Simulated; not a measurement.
# PbF₄ monolayer from above and from the side

PbF₄ monolayer; a = 4.334 Å in the plane. This is the relaxed structure, by PBEsol.

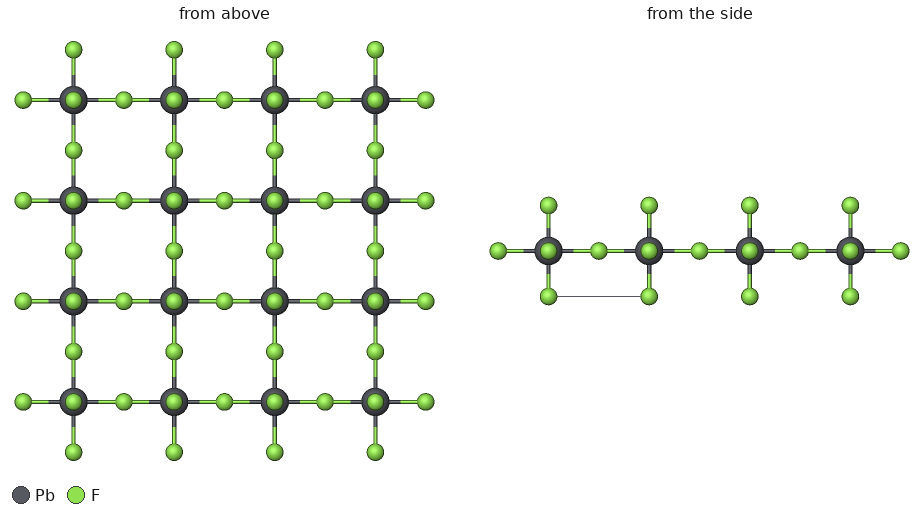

From bottom to top the planes hold F, Pb and F, F, and the layer measures 3.92 Å from the lowest to the highest nuclei. Each Pb has six F neighbours, two at 1.96 Å and four at 2.17 Å, at the corners of a distorted octahedron.

Measured cost: 4.9 s on 1 × NVIDIA GB200 (shared by up to 2 runs) with 32 threads of Arm Neoverse V2, shared host (cell relaxation, PBEsol, PbF4, 5 atoms, k-mesh 8×8×1, cutoff 420 eV).
